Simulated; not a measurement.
## Single-point calculation, with input and output: InP

The run: single-point calculation of InP (54 atoms in the cell). Method and program: DFT PBE, scalar-relativistic, plane waves, PAW, no spin polarisation.

The structure derives from an entry of the Crystallography Open Database.

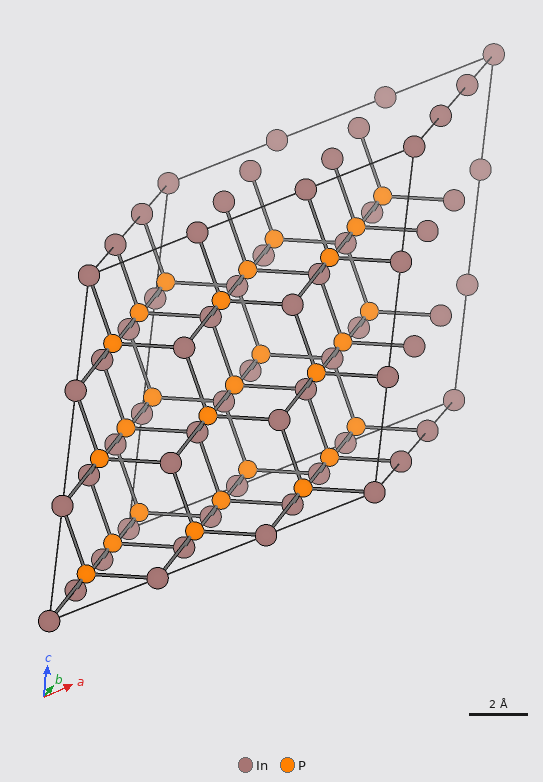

**Figure 1.** The structure (ball-and-stick view of the cell of the calculation, seen slightly off an axis). An atom can appear more than once, as a periodic image. Near neighbours in the periodic cell (some may lie outside the picture): In has 4 P at 2.54 Å; P has 4 In at 2.54 Å.

Summary:

```tsv
quantity	value
outcome	converged
space group (tolerance 0.01 Å)	F-43m (216)
electrons treated	486
free energy	−171546.7784 eV
Fermi energy	7.460 eV
gap on the k-point mesh	0.68 eV
largest force (length of the vector)	under 0.001 eV/Å
hardware	8 threads of Arm Neoverse V2, 24 GiB of memory available, shared host
wall time	4.2 s (CPU time 29 s)
peak memory	1.6 GiB
```

Notes:

Warnings of the run: the structure was made exactly symmetric.

The input:
```yaml
crystal:
  lattice:
    - [0.0, 8.7915, 8.7915]
    - [8.7915, 0.0, 8.7915]
    - [8.7915, 8.7915, 0.0]
  atoms:
    - { symbol: In, position: [0.0, 0.0, 0.0] }
    - { symbol: In, position: [0.0, 0.0, 0.333333] }
    - { symbol: In, position: [0.0, 0.0, 0.666667] }
    - { symbol: In, position: [0.0, 0.333333, 0.0] }
    - { symbol: In, position: [0.0, 0.333333, 0.333333] }
    - { symbol: In, position: [0.0, 0.333333, 0.666667] }
    - { symbol: In, position: [0.0, 0.666667, 0.0] }
    - { symbol: In, position: [0.0, 0.666667, 0.333333] }
    - { symbol: In, position: [0.0, 0.666667, 0.666667] }
    - { symbol: In, position: [0.333333, 0.0, 0.0] }
    - { symbol: In, position: [0.333333, 0.0, 0.333333] }
    - { symbol: In, position: [0.333333, 0.0, 0.666667] }
    - { symbol: In, position: [0.333333, 0.333333, 0.0] }
    - { symbol: In, position: [0.333333, 0.333333, 0.333333] }
    - { symbol: In, position: [0.333333, 0.333333, 0.666667] }
    - { symbol: In, position: [0.333333, 0.666667, 0.0] }
    - { symbol: In, position: [0.333333, 0.666667, 0.333333] }
    - { symbol: In, position: [0.333333, 0.666667, 0.666667] }
    - { symbol: In, position: [0.666667, 0.0, 0.0] }
    - { symbol: In, position: [0.666667, 0.0, 0.333333] }
    - { symbol: In, position: [0.666667, 0.0, 0.666667] }
    - { symbol: In, position: [0.666667, 0.333333, 0.0] }
    - { symbol: In, position: [0.666667, 0.333333, 0.333333] }
    - { symbol: In, position: [0.666667, 0.333333, 0.666667] }
    - { symbol: In, position: [0.666667, 0.666667, 0.0] }
    - { symbol: In, position: [0.666667, 0.666667, 0.333333] }
    - { symbol: In, position: [0.666667, 0.666667, 0.666667] }
    - { symbol: P, position: [0.083333, 0.083333, 0.083333] }
    - { symbol: P, position: [0.083333, 0.083333, 0.416667] }
    - { symbol: P, position: [0.083333, 0.083333, 0.75] }
    - { symbol: P, position: [0.083333, 0.416667, 0.083333] }
    - { symbol: P, position: [0.083333, 0.416667, 0.416667] }
    - { symbol: P, position: [0.083333, 0.416667, 0.75] }
    - { symbol: P, position: [0.083333, 0.75, 0.083333] }
    - { symbol: P, position: [0.083333, 0.75, 0.416667] }
    - { symbol: P, position: [0.083333, 0.75, 0.75] }
    - { symbol: P, position: [0.416667, 0.083333, 0.083333] }
    - { symbol: P, position: [0.416667, 0.083333, 0.416667] }
    - { symbol: P, position: [0.416667, 0.083333, 0.75] }
    - { symbol: P, position: [0.416667, 0.416667, 0.083333] }
    - { symbol: P, position: [0.416667, 0.416667, 0.416667] }
    - { symbol: P, position: [0.416667, 0.416667, 0.75] }
    - { symbol: P, position: [0.416667, 0.75, 0.083333] }
    - { symbol: P, position: [0.416667, 0.75, 0.416667] }
    - { symbol: P, position: [0.416667, 0.75, 0.75] }
    - { symbol: P, position: [0.75, 0.083333, 0.083333] }
    - { symbol: P, position: [0.75, 0.083333, 0.416667] }
    - { symbol: P, position: [0.75, 0.083333, 0.75] }
    - { symbol: P, position: [0.75, 0.416667, 0.083333] }
    - { symbol: P, position: [0.75, 0.416667, 0.416667] }
    - { symbol: P, position: [0.75, 0.416667, 0.75] }
    - { symbol: P, position: [0.75, 0.75, 0.083333] }
    - { symbol: P, position: [0.75, 0.75, 0.416667] }
    - { symbol: P, position: [0.75, 0.75, 0.75] }
basis:
  ecutwfc: 420
  fft_grid_basis: typed
kpoints:
  mp_grid: { grid: [1, 1, 1] }
hamiltonian:
  xc: pbe
  pseudopotentials: { kind: paw }
scf:
  occupations: { method: gaussian, width: 0.05 }
output:
  forces: true
  stress: false
  eigenvalues: true
  bader: false
  write_density: true
  volumetric_format: npy
```

Launched with:
```bash
dft run input.yaml --threads 8 --pin off --max-ram 16384MiB --backend cpu --events-out ev --progress --plain --runs-dir out
```

The program's output:
```
Warning: the atoms were moved onto the symmetric positions of the space group found under crystal.symmetry.tolerance 1.0e-5 (fractional; no operation is sought that the atoms, as they stand in a round, miss by more than twice it, and no atom is moved by as much as it), and the run uses the moved positions. Before a round's move an operation carried an atom to 2.03e-5 Å from where it should land, the largest such distance. Atom 13 (counting from 0) moved farthest, by 1.02e-5 Å; the longest move in fractions of the cell, of whichever atom, is 0.05 of the tolerance, in 1 round. To run the atoms as typed, lower crystal.symmetry.tolerance until the operations that they miss are no longer found, or set crystal.symmetry.detect: false (a key that needs symmetry detection or time reversal refuses this as the deck is read). The positions used, in the order of the run's atom list: position: [0.0, 0.0, 0.0]; position: [0.0, 0.0, 0.33333333333333337]; position: [0.0, 0.0, 0.6666666666666666]; position: [0.0, 0.33333333333333337, 0.0]; position: [0.0, 0.33333333333333337, 0.33333333333333337]; position: [0.0, 0.33333333333333337, 0.6666666666666666]; position: [0.0, 0.6666666666666666, 0.0]; position: [0.0, 0.6666666666666666, 0.33333333333333337]; position: [0.0, 0.6666666666666666, 0.6666666666666666]; position: [0.33333333333333337, 0.0, 0.0]; position: [0.33333333333333337, 0.0, 0.33333333333333337]; position: [0.33333333333333337, 0.0, 0.6666666666666666]; position: [0.33333333333333337, 0.33333333333333337, 0.0]; position: [0.33333333333333337, 0.33333333333333337, 0.33333333333333337]; position: [0.33333333333333337, 0.33333333333333337, 0.6666666666666666]; position: [0.33333333333333337, 0.6666666666666666, 0.0]; position: [0.33333333333333337, 0.6666666666666666, 0.33333333333333337]; position: [0.33333333333333337, 0.6666666666666666, 0.6666666666666666]; position: [0.6666666666666666, 0.0, 0.0]; position: [0.6666666666666666, 0.0, 0.33333333333333337]; position: [0.6666666666666666, 0.0, 0.6666666666666666]; position: [0.6666666666666666, 0.33333333333333337, 0.0]; position: [0.6666666666666666, 0.33333333333333337, 0.33333333333333337]; position: [0.6666666666666666, 0.33333333333333337, 0.6666666666666666]; position: [0.6666666666666666, 0.6666666666666666, 0.0]; position: [0.6666666666666666, 0.6666666666666666, 0.33333333333333337]; position: [0.6666666666666666, 0.6666666666666666, 0.6666666666666666]; position: [0.08333333333333334, 0.08333333333333334, 0.08333333333333334]; position: [0.08333333333333334, 0.08333333333333334, 0.4166666666666667]; position: [0.08333333333333334, 0.08333333333333334, 0.75]; position: [0.08333333333333334, 0.4166666666666667, 0.08333333333333334]; position: [0.08333333333333334, 0.4166666666666667, 0.4166666666666667]; position: [0.08333333333333334, 0.4166666666666667, 0.75]; position: [0.08333333333333334, 0.75, 0.08333333333333334]; position: [0.08333333333333334, 0.75, 0.4166666666666667]; position: [0.08333333333333334, 0.75, 0.75]; position: [0.4166666666666667, 0.08333333333333334, 0.08333333333333334]; position: [0.4166666666666667, 0.08333333333333334, 0.4166666666666667]; position: [0.4166666666666667, 0.08333333333333334, 0.75]; position: [0.4166666666666667, 0.4166666666666667, 0.08333333333333334]; position: [0.4166666666666667, 0.4166666666666667, 0.4166666666666667]; position: [0.4166666666666667, 0.4166666666666667, 0.75]; position: [0.4166666666666667, 0.75, 0.08333333333333334]; position: [0.4166666666666667, 0.75, 0.4166666666666667]; position: [0.4166666666666667, 0.75, 0.75]; position: [0.75, 0.08333333333333334, 0.08333333333333334]; position: [0.75, 0.08333333333333334, 0.4166666666666667]; position: [0.75, 0.08333333333333334, 0.75]; position: [0.75, 0.4166666666666667, 0.08333333333333334]; position: [0.75, 0.4166666666666667, 0.4166666666666667]; position: [0.75, 0.4166666666666667, 0.75]; position: [0.75, 0.75, 0.08333333333333334]; position: [0.75, 0.75, 0.4166666666666667]; position: [0.75, 0.75, 0.75];
Engine: dft, aarch64-unknown-linux-gnu
Pseudopotentials: kind: paw
Pseudopotential: In, paw, valence charge 13, recommended cutoff 420 eV (normal), In.paw
Pseudopotential: P, paw, valence charge 5, recommended cutoff 420 eV (normal), P.paw
Functional definition: PBE
  parameter kappa = 0.804
  parameter beta = 0.06672455060314922
  exchange = pbe_x(kappa = kappa, mu = beta*pi^2/3)
  correlation = pbe_c(beta = beta)
Crystal: 54 atoms, lattice volume = 1358.998 Å³
Basis set: ecut = 420 eV, 26469 PW (Γ), exchange–correlation on 180×180×180 points (8 copies of the dense FFT grid, shifted against one another)
Bands: 297, of which v1, the nominal top of the filled ones, is band 243 counted from 1 (242 counted from 0)
Symmetry: 648 space group operations
Space group: F-43m (ITA 216), of the structure as read, at distance tolerance 1.1e-4 Å
k-points: 1
Non-local potential: In, projectors of the file, l = 0: 2, l = 1: 2, l = 2: 2, l = 3: 2
Non-local potential: P, projectors of the file, l = 0: 2, l = 1: 2, l = 2: 2
PAW form: soft (Blöchl's): semilocal exchange-correlation on the pseudo side does not see the compensation charge
PAW one-centre angular grid: In, 590 points (default); XC on 64 Gauss nodes
PAW one-centre angular grid: P, 110 points (default); XC on 64 Gauss nodes
Initial density: superposition of atomic densities (neutral atoms: chi_scale 0, normalization atom), corrected by the library's trained network
Initial wavefunctions: pseudopotential atomic-orbital guess
Functional: x = pbe(κ = 0.804, μ = 0.2195149727645171), c = pbe(β = 0.06672455060314922)
SCF iter   1: F=—  HF=-171546.842206 eV  |F-HF|=—  |Δ(HF+E_count)|=         —  Δρ=3.07e-3  dr2=2.31e-1  ethr=1.77e-3  ⟨swp⟩=7.0  Hψ=1319  notcnv=0  defer=18
preconditioner: auto → Resta (q_TF=auto, 2.299 Å⁻¹)  ε∞=3.9  [insulator: Δε(μ)=0.702 eV  Ē_g=13.122 eV  σ=0.050 eV  W_gap=1.00  n_scr=282 (ndim 8)  ℏωp=22.2 eV  f_vac=0.021  D(μ)=0.00/eV (n_scr^D=0)  ε∞_Penn≈3.9]
SCF iter   2: F=—  HF=-171546.774831 eV  |F-HF|=—  |Δ(HF+E_count)|=   6.74e-2  Δρ=1.44e-3  dr2=4.28e-2  ethr=4.76e-5  ⟨swp⟩=2.0  Hψ=397  notcnv=0  defer=27
SCF iter   3: F=—  HF=-171546.774446 eV  |F-HF|=—  |Δ(HF+E_count)|=   3.85e-4  Δρ=4.15e-4  dr2=3.62e-3  ethr=8.81e-6  ⟨swp⟩=2.0  Hψ=351  notcnv=0  defer=11
automatic band count: iteration 3 solves 281 bands in place of 297: the levels show a gap, and the empty bands left out lie too high to hold charge; the band table lists the bands solved (type scf.n_extra_bands for more)
SCF iter   4: F=—  HF=-171546.777188 eV  |F-HF|=—  |Δ(HF+E_count)|=   2.74e-3  Δρ=1.00e-4  dr2=2.26e-4  ethr=7.44e-7  ⟨swp⟩=2.0  Hψ=360  notcnv=0  defer=11
SCF iter   5: F=—  HF=-171546.777456 eV  |F-HF|=—  |Δ(HF+E_count)|=   2.68e-4  Δρ=3.98e-5  dr2=1.53e-5  ethr=4.64e-8  ⟨swp⟩=3.0  Hψ=516  notcnv=0  defer=11
SCF iter   6: F=—  HF=-171546.778379 eV  |F-HF|=—  |Δ(HF+E_count)|=   9.23e-4  Δρ=5.32e-6  dr2=3.94e-7  ethr=3.14e-9  ⟨swp⟩=2.0  Hψ=450  notcnv=0  defer=11
SCF iter   7: F=-171546.778380 eV  HF=-171546.778380 eV  |F-HF|=4.13e-8  |Δ(HF+E_count)|=   1.00e-6  Δρ=1.06e-6  dr2=1.11e-8  ethr=2.06e-11  ⟨swp⟩=14.0  Hψ=1309  notcnv=0
SCF 1 converged in 7 iterations: F = -171546.778380 eV  dr2 = 1.11e-8
  greatest PAW one-centre occupation: 0.981 electrons in one spin orbital (limit 2), on the In atom at site 26 (counted from 0), in its partial waves of l = 2
SCF converged after 7 iterations
Free energy (F): -171546.778380 eV
Harris-Foulkes:  -171546.778380 eV  (|F-HF|=4.13e-8)
Internal energy: -171546.778380 eV  (E = F + TS)
E sigma→0 (E₀):  -171546.778380 eV
Fermi energy:    7.460208 eV
--- Per-component energies (eV) ---
  E_band       = -1377.660609
  E_kinetic    = 8507.093103
  E_local      = -37791.777610  (includes V_loc(G=0)·N_el)
  E_nonlocal   = 10844.763879
  E_hartree    = 14922.044339
  E_xc         = -7473.315173
  E_vxc        = -4323.913950  (∫ρ·V_xc dr)
  E_paw        = -127596.463986  (= ΣΔE_a)
  E_vpaw       = -8457.905927  (= ΣTr[D̂ρ^β])
  E_aug_tail   = 0.000799  (compensation charges beyond the density's cutoff)
  E_ewald      = -32959.123732
  E_smearing   = -0.000000  (= −TS)
  E_closure    = -0.000000  (closes the sum)
  Σ components = -171546.778380   (vs F -171546.778380, Δ=0.00e0)
--- Forces (eV/Å), atoms counted from 1 ---
  atom   1  In     0.00000000     0.00000000    -0.00000000
  atom   2  In     0.00000000     0.00000000    -0.00000000
  atom   3  In     0.00000000     0.00000000    -0.00000000
  atom   4  In     0.00000000     0.00000000    -0.00000000
  atom   5  In     0.00000000     0.00000000    -0.00000000
  atom   6  In     0.00000000     0.00000000    -0.00000000
  atom   7  In     0.00000000     0.00000000    -0.00000000
  atom   8  In     0.00000000     0.00000000    -0.00000000
  atom   9  In     0.00000000     0.00000000    -0.00000000
  atom  10  In     0.00000000     0.00000000    -0.00000000
  atom  11  In     0.00000000     0.00000000    -0.00000000
  atom  12  In     0.00000000     0.00000000    -0.00000000
  atom  13  In     0.00000000     0.00000000    -0.00000000
  atom  14  In     0.00000000     0.00000000    -0.00000000
  atom  15  In     0.00000000     0.00000000    -0.00000000
  atom  16  In     0.00000000     0.00000000    -0.00000000
  atom  17  In     0.00000000     0.00000000    -0.00000000
  atom  18  In     0.00000000     0.00000000    -0.00000000
  atom  19  In     0.00000000     0.00000000    -0.00000000
  atom  20  In     0.00000000     0.00000000    -0.00000000
  atom  21  In     0.00000000     0.00000000    -0.00000000
  atom  22  In     0.00000000     0.00000000    -0.00000000
  atom  23  In     0.00000000     0.00000000    -0.00000000
  atom  24  In     0.00000000     0.00000000    -0.00000000
  atom  25  In     0.00000000     0.00000000    -0.00000000
  atom  26  In     0.00000000     0.00000000    -0.00000000
  atom  27  In     0.00000000    -0.00000000    -0.00000000
  atom  28  P      0.00000000     0.00000000     0.00000000
  atom  29  P      0.00000000    -0.00000000    -0.00000000
  atom  30  P      0.00000000     0.00000000     0.00000000
  atom  31  P      0.00000000     0.00000000    -0.00000000
  atom  32  P      0.00000000     0.00000000    -0.00000000
  atom  33  P      0.00000000     0.00000000    -0.00000000
  atom  34  P      0.00000000    -0.00000000     0.00000000
  atom  35  P      0.00000000     0.00000000    -0.00000000
  atom  36  P      0.00000000     0.00000000    -0.00000000
  atom  37  P      0.00000000     0.00000000     0.00000000
  atom  38  P      0.00000000     0.00000000    -0.00000000
  atom  39  P      0.00000000     0.00000000    -0.00000000
  atom  40  P      0.00000000     0.00000000     0.00000000
  atom  41  P      0.00000000     0.00000000     0.00000000
  atom  42  P      0.00000000     0.00000000    -0.00000000
  atom  43  P      0.00000000     0.00000000    -0.00000000
  atom  44  P      0.00000000     0.00000000    -0.00000000
  atom  45  P      0.00000000     0.00000000    -0.00000000
  atom  46  P      0.00000000     0.00000000     0.00000000
  atom  47  P      0.00000000    -0.00000000     0.00000000
  atom  48  P      0.00000000     0.00000000     0.00000000
  atom  49  P      0.00000000    -0.00000000     0.00000000
  atom  50  P      0.00000000     0.00000000    -0.00000000
  atom  51  P      0.00000000     0.00000000    -0.00000000
  atom  52  P      0.00000000     0.00000000     0.00000000
  atom  53  P      0.00000000     0.00000000     0.00000000
  atom  54  P      0.00000000     0.00000000     0.00000000
  max |Σ_I F_I| component: 1.47e-22 eV/Å
--- Band table (eV) ---
  k-point 0: bands = ["-7.3366", "-7.3366", "-7.3366", "-7.3366", "-7.3366", "-7.3366", "-7.3327", "-7.3327", "-7.3327", "-7.3327", ... 71 levels left out ..., "-7.0883", "-7.0883", "-7.0883", "-7.0883", "-7.0883", "-7.0883", "-7.0654", "-7.0654", "-7.0654", "-7.0654", "-7.0654", "-7.0654", "-7.0654", "-7.0654", "-7.0654", "-7.0654", "-7.0654", "-7.0654", "-7.0519", "-7.0519", "-7.0447", "-7.0447", "-7.0447", "-7.0447", "-7.0447", "-7.0447", "-7.0447", "-7.0447", "-7.0447",
      "-7.0447", "-7.0447", "-7.0447", "-7.0447", "-7.0447", "-7.0447", "-7.0447", "-7.0399", "-7.0399", "-7.0399", "-7.0399", "-7.0399", "-7.0399", "-7.0399", "-7.0399", "-7.0399", "-7.0399", "-7.0399", "-7.0399", "-7.0258", "-7.0258", "-7.0258", "-7.0258", "-7.0258", "-7.0258", "-4.4136", "-3.2884", "-3.2884", "-3.2884", "-3.2884", "-3.2884", "-3.2884", "-3.2884", "-3.2884", "-2.9057", "-2.9057", "-2.9057", "-2.9057", "-2.9057", "-2.9057",
      "-2.1626", "-2.1626", "-2.1626", "-2.1626", "-2.1626", "-2.1626", "-2.1626", "-2.1626", "-2.1626", "-2.1626", "-2.1626", "-2.1626", "1.5850", "1.5850", "1.5850", "1.5850", "1.5850", "1.5850", "1.5850", "1.5850", "1.5850", "1.5850", "1.5850", "1.5850", "2.5096", "2.5096", "2.5096", "2.5096", "2.5096", "2.5096", "2.5096", "2.5096", "2.6255", "2.6255", "2.6255", "2.6255", "2.6255", "2.6255", "3.6908", "3.6908",
      "3.6908", "3.6908", "3.6908", "3.6908", "3.6908", "3.6908", "3.6908", "3.6908", "3.6908", "3.6908", "5.1915", "5.1915", "5.1915", "5.1915", "5.1915", "5.1915", "5.1915", "5.1915", "5.1915", "5.1915", "5.1915", "5.1915", "5.4246", "5.4246", "5.4246", "5.4246", "5.4246", "5.4246", "5.4246", "5.4246", "5.4246", "5.4246", "5.4246", "5.4246", "6.3278", "6.3278", "6.3278", "6.3278", "6.3278", "6.3278",
      "6.3278", "6.3278", "6.3278", "6.3278", "6.3278", "6.3278", "6.3278", "6.3278", "6.3278", "6.3278", "7.1178", "7.1178", "7.1178", "7.7986", "8.7232", "8.7232", "8.7232", "8.7232", "8.7232", "8.7232", "8.7232", "8.7232", "9.1015", "9.1015", "9.1015", "9.1015", "9.1015", "9.1015", "9.6732", "9.6732", "9.6732", "9.6732", "9.6732", "9.6732", "9.6732", "9.6732", "9.6732", "9.6732", "9.6732", "9.6732",
      "9.9230", "9.9230", "9.9230", "9.9230", "9.9230", "9.9230", "11.1220", "11.1220", "11.1220", "11.9073", "11.9073"]
```
